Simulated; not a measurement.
# Relaxation around Ca on the Ru site in P₄Ru

Ca on the Ru site in P₄Ru, a crystal with space group P2₁/c: charge state −1, in a supercell of 40 atoms whose total spin moment was set to 1 μB. The atoms were relaxed with LDA.

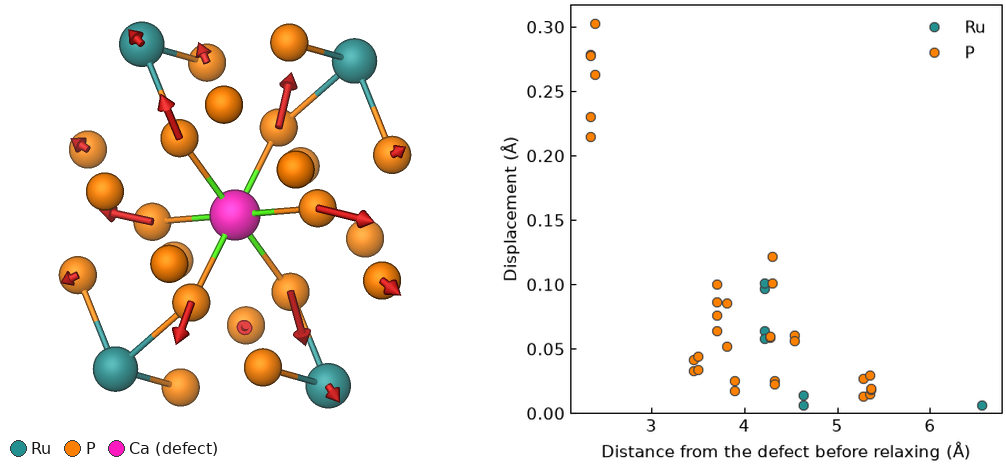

Left: the surroundings of the defect before relaxing, with arrows 5 times as long as the displacements. Right: how far each other atom moves.

The nearest neighbours of the Ca atom are six P. Their distance from it grows from 2.36 to 2.61 Å on average. The largest displacement of another atom is 0.30 Å; beyond 4.5 Å, half the shortest distance between a defect and its periodic image, no atom moves by more than 0.07 Å.

Measured cost: 2 min on 2 threads of Arm Neoverse V2, shared host (relaxation of atoms, LDA, spin-polarised, CaP32Ru7, 40 atoms, charge -1, k-mesh 1×1×1, cutoff 420 eV).
